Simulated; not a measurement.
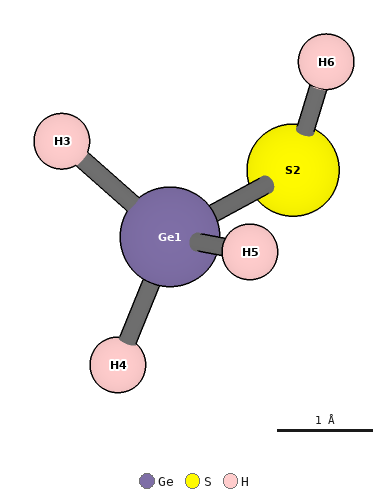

Figure 1. The starting structure (ball-and-stick view, seen at a tilt; atoms are numbered from 1 in the order of the input). Sticks mark near contacts.

# Geometry relaxation, with input and output: GeH4S

The run: geometry relaxation of GeH4S. Method and program: RKS PBE0-D4/def2-TZVP.

Figures and captions count atoms from 1; the log counts them from 0 in places.

## Input
```yaml
crystal:
  periodic: [false, false, false]
  atoms:
    - {symbol: Ge, position_ang: [-0.463994, -1.629928, -0.631334]}
    - {symbol: S, position_ang: [1.517794, -0.706851, -0.157001]}
    - {symbol: H, position_ang: [-0.603708, -1.767438, -2.153239]}
    - {symbol: H, position_ang: [-0.408784, -3.008437, 0.036150]}
    - {symbol: H, position_ang: [-1.589012, -0.768927, -0.049109]}
    - {symbol: H, position_ang: [1.245864, 0.434642, -0.816074]}
basis:
  gaussian: {orbitals: def2-TZVP}
hamiltonian: {xc: pbe0, dispersion: d4}
relax: {f_tol: 0.005, max_steps: 200}
```

Launch command:
```bash
dft run in.yaml --threads 8 --pin off --events-out ev --progress --plain --max-ram 19148MiB
```

## What the program printed
```
Functional definition: PBE0
  name "PBE0"
  cite "Adamo & Barone, J. Chem. Phys. 110, 6158 (1999) doi:10.1063/1.478522"
  cite "Perdew, Burke & Ernzerhof, Phys. Rev. Lett. 77, 3865 (1996) doi:10.1103/PhysRevLett.77.3865"
  parent pbe
  parameter a = 0.25
  parameter kappa = 0.804
  parameter beta = 0.06672455060314922
  exchange = (1 - a)*pbe_x(kappa = kappa, mu = beta*pi^2/3) + a*exact_x
  correlation = pbe_c(beta = beta)
848 factors; their error is unknown
mean field evaluation 1: about -67407.6810 eV, gradient 2.0e1 eV
mean field evaluation 2: about -67407.7247 eV, gradient 2.2e1 eV
mean field evaluation 4: about -67408.2769 eV, gradient 7.0e-1 eV
mean field evaluation 8: about -67408.5718 eV, gradient 3.2e-2 eV
mean field -67408.57181594 eV, -2477.2193230647 hartree, gradient 6.7e-5 eV, S^2 0.000000; 0 other end points of the search recorded, 0 dependent functions left out
the calculation of the forces begins
reference -67408.57184210 eV, -2477.2193240261 hartree; 26, 26 occupied and 83, 83 virtual orbitals, 848 factors
relax step   1: F+E_penalty+E_count = -67408.65324563 eV  Δ(F+E_penalty+E_count) = +0.000e0 eV  max|allowed force component| = 3.143e-1 eV/Å  Δτ_max = 0.0000 Å  (22 SCF iters, accepted)
these checks for a lower state are left out or cut short: starts, cluster_reference, orbital_swaps, neighbouring_geometries, increment
848 factors; their error is unknown
mean field evaluation 16: about -67408.5740 eV, gradient 1.3e-1 eV
mean field -67408.57397286 eV, -2477.2194023302 hartree, gradient 2.3e-5 eV, S^2 0.000000; 0 other end points of the search recorded, 0 dependent functions left out
the calculation of the forces begins
reference -67408.57399898 eV, -2477.2194032898 hartree; 26, 26 occupied and 83, 83 virtual orbitals, 848 factors
relax step   2: F+E_penalty+E_count = -67408.65526559 eV  Δ(F+E_penalty+E_count) = -2.020e-3 eV  max|allowed force component| = 6.042e-2 eV/Å  Δτ_max = 0.0361 Å  (27 SCF iters, accepted)
these checks for a lower state are left out or cut short: starts, cluster_reference, orbital_swaps, neighbouring_geometries, increment
848 factors; their error is unknown
mean field -67408.57508037 eV, -2477.2194430305 hartree, gradient 2.2e-5 eV, S^2 0.000000; 0 other end points of the search recorded, 0 dependent functions left out
the calculation of the forces begins
reference -67408.57510651 eV, -2477.2194439908 hartree; 26, 26 occupied and 83, 83 virtual orbitals, 848 factors
relax step   3: F+E_penalty+E_count = -67408.65649353 eV  Δ(F+E_penalty+E_count) = -1.228e-3 eV  max|allowed force component| = 2.753e-2 eV/Å  Δτ_max = 0.0255 Å  (27 SCF iters, accepted)
these checks for a lower state are left out or cut short: starts, cluster_reference, orbital_swaps, neighbouring_geometries, increment
848 factors; their error is unknown
mean field evaluation 32: about -67408.5751 eV, gradient 1.3e-5 eV
mean field -67408.57513475 eV, -2477.2194450288 hartree, gradient 1.3e-5 eV, S^2 0.000000; 0 other end points of the search recorded, 0 dependent functions left out
the calculation of the forces begins
reference -67408.57516088 eV, -2477.2194459891 hartree; 26, 26 occupied and 83, 83 virtual orbitals, 848 factors
relax step   4: F+E_penalty+E_count = -67408.65654642 eV  Δ(F+E_penalty+E_count) = -5.289e-5 eV  max|allowed force component| = 1.923e-2 eV/Å  Δτ_max = 0.0024 Å  (20 SCF iters, accepted)
these checks for a lower state are left out or cut short: starts, cluster_reference, orbital_swaps, neighbouring_geometries, increment
848 factors; their error is unknown
mean field -67408.57515175 eV, -2477.2194456536 hartree, gradient 8.3e-5 eV, S^2 0.000000; 0 other end points of the search recorded, 0 dependent functions left out
the calculation of the forces begins
reference -67408.57517788 eV, -2477.2194466138 hartree; 26, 26 occupied and 83, 83 virtual orbitals, 848 factors
relax step   5: F+E_penalty+E_count = -67408.65655908 eV  Δ(F+E_penalty+E_count) = -1.266e-5 eV  max|allowed force component| = 3.514e-3 eV/Å  Δτ_max = 0.0014 Å  (18 SCF iters, accepted)
```

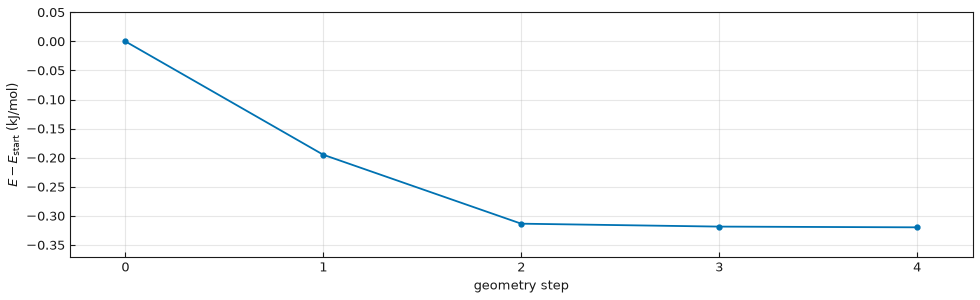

Figure 2. Progress of the relaxation, step by step (the first geometry is step 0 here and step 1 in the log).

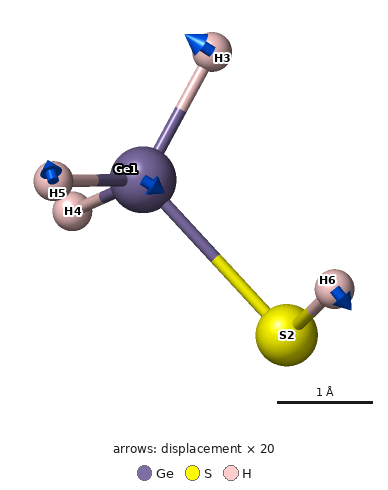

Figure 3. The starting structure with the displacements as blue arrows, magnified 20 times (ball-and-stick view, seen at a tilt). The two geometries are laid on each other by the best rigid fit. The energy falls by 0.32 kJ/mol in 4 geometry steps. The largest force component goes from 0.31 to 0.0035 eV/Å. H3 moves most after the best rigid fit: 0.018 Å. By element the largest moves are H 0.018 Å, Ge 0.014 Å, S 0.004 Å. Among the contacts that change: Ge1–S2 2.237 → 2.224 Å. (Atoms are counted from 1 in the order of the input.)

```
848 factors; their error is unknown
mean field -67408.57515175 eV, -2477.2194456536 hartree, gradient 8.3e-5 eV, S^2 0.000000; 1 other end points of the search recorded, 0 dependent functions left out
the calculation of the forces begins
reference -67408.57517788 eV, -2477.2194466138 hartree; 26, 26 occupied and 83, 83 virtual orbitals, 848 factors
Total energy: -67408.65658520 eV, -2477.2224382777 hartree
Atom 0 at    -0.450464    -1.627479    -0.632178 Å, force     0.000846    -0.000455     0.000465 eV/Å
Atom 1 at     1.515872    -0.703847    -0.155290 Å, force    -0.001621    -0.003514     0.001124 eV/Å
Atom 2 at    -0.621256    -1.770117    -2.152422 Å, force     0.000403     0.000258     0.000917 eV/Å
Atom 3 at    -0.410272    -3.005347     0.037997 Å, force    -0.000157     0.000946    -0.000568 eV/Å
Atom 4 at    -1.594831    -0.779050    -0.056678 Å, force     0.000893    -0.000300    -0.000130 eV/Å
Atom 5 at     1.259111     0.438902    -0.812036 Å, force    -0.000364     0.003065    -0.001808 eV/Å
Dipole moment:    -0.235611     0.042823    -0.129354 e Å
```

## Trajectory as extended XYZ (Å, eV, eV/Å), 5 frames, from step=1 to step=5
```
6
Properties=species:S:1:pos:R:3:forces:R:3 step=1 energy=-67408.65325
Ge   -0.4640   -1.6299   -0.6313    0.3143   0.0258   0.0384
S     1.5178   -0.7069   -0.1570   -0.1670   0.0180  -0.0671
H    -0.6037   -1.7674   -2.1532   -0.0666  -0.0011  -0.0151
H    -0.4088   -3.0084    0.0362   -0.0449   0.0030   0.0008
H    -1.5890   -0.7689   -0.0491   -0.0753   0.0085   0.0007
H     1.2459    0.4346   -0.8161    0.0396  -0.0542   0.0424
6
Properties=species:S:1:pos:R:3:forces:R:3 step=2 energy=-67408.65527
Ge   -0.4500   -1.6313   -0.6316    0.0157   0.0512  -0.0217
S     1.5168   -0.6974   -0.1570   -0.0185  -0.0195  -0.0051
H    -0.6296   -1.7753   -2.1503    0.0196  -0.0019  -0.0110
H    -0.4185   -3.0099    0.0375    0.0372   0.0087   0.0081
H    -1.5966   -0.7864   -0.0596   -0.0135   0.0220   0.0200
H     1.2761    0.4534   -0.8096   -0.0404  -0.0604   0.0097
6
Properties=species:S:1:pos:R:3:forces:R:3 step=3 energy=-67408.65649
Ge   -0.4487   -1.6275   -0.6319   -0.0019  -0.0071  -0.0004
S     1.5176   -0.7041   -0.1545   -0.0183   0.0275  -0.0231
H    -0.6218   -1.7697   -2.1518    0.0069  -0.0004  -0.0033
H    -0.4118   -3.0054    0.0378    0.0031  -0.0035   0.0017
H    -1.5928   -0.7788   -0.0579   -0.0046   0.0075   0.0072
H     1.2556    0.4385   -0.8123    0.0148  -0.0241   0.0180
6
Properties=species:S:1:pos:R:3:forces:R:3 step=4 energy=-67408.65655
Ge   -0.4501   -1.6279   -0.6320    0.0029   0.0006  -0.0012
S     1.5162   -0.7041   -0.1553   -0.0064   0.0181  -0.0120
H    -0.6210   -1.7701   -2.1522    0.0005  -0.0006  -0.0010
H    -0.4112   -3.0057    0.0379    0.0012  -0.0007   0.0007
H    -1.5936   -0.7786   -0.0568   -0.0039   0.0019   0.0021
H     1.2578    0.4395   -0.8121    0.0057  -0.0192   0.0114
6
Properties=species:S:1:pos:R:3:forces:R:3 step=5 energy=-67408.65656
Ge   -0.4505   -1.6275   -0.6322    0.0008  -0.0005   0.0005
S     1.5159   -0.7038   -0.1553   -0.0016  -0.0035   0.0011
H    -0.6213   -1.7701   -2.1524    0.0004   0.0003   0.0009
H    -0.4103   -3.0053    0.0380   -0.0002   0.0009  -0.0006
H    -1.5948   -0.7791   -0.0567    0.0009  -0.0003  -0.0001
H     1.2591    0.4389   -0.8120   -0.0004   0.0031  -0.0018
```

## Summary

| quantity | value |
| --- | --- |
| outcome | converged |
| total energy | −67408.6566 eV |
| mean-field energy | −67408.5752 eV |
| dispersion energy | −0.0814 eV |
| SCF solution under orbital rotations | stable |
| largest force (length of the vector) at the end | 0.004 eV/Å |
| dipole moment | 1.31 D |
| hardware | 8 threads of Intel Xeon, 31 GiB of memory available, shared host |
| wall time | 1.8 s (CPU time 10 s) |
| peak memory | 0.54 GiB |
